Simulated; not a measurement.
# Ca vacancy in CaO: how the atoms around it move

A Ca vacancy in CaO, a crystal with space group Fm3̄m: neutral, in a supercell of 53 atoms. The atoms were relaxed with r²SCAN.

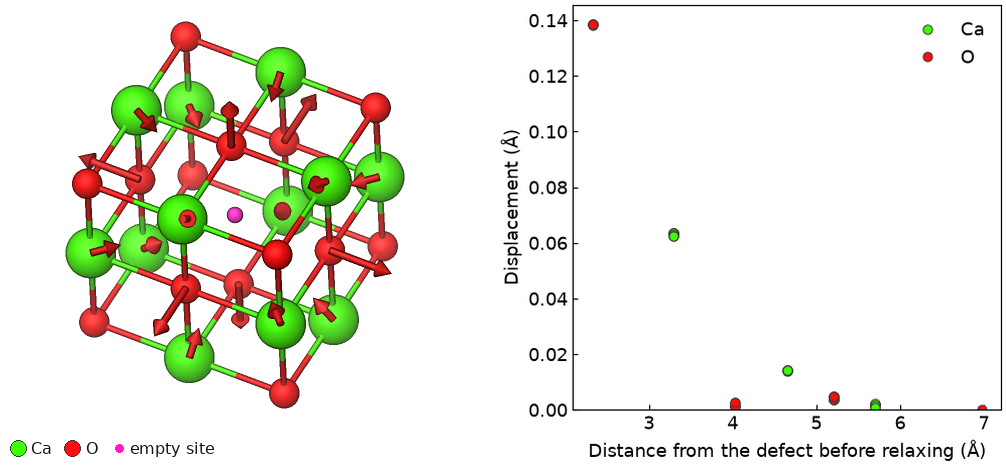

Left: the surroundings of the defect before relaxing, with arrows 11 times as long as the displacements. Right: how far each atom moves.

The nearest neighbours of the empty site are six O. Their distance from it grows from 2.33 to 2.46 Å on average. The largest displacement is 0.14 Å; beyond 4.9 Å, half the shortest distance between a defect and its periodic image, no atom moves by more than 0.01 Å.

Run time: 98 s on 4 threads of Arm Neoverse V2, shared host (relaxation of atoms, r2SCAN, Ca26O27, 53 atoms, k-mesh 1×1×1, cutoff 500 eV).
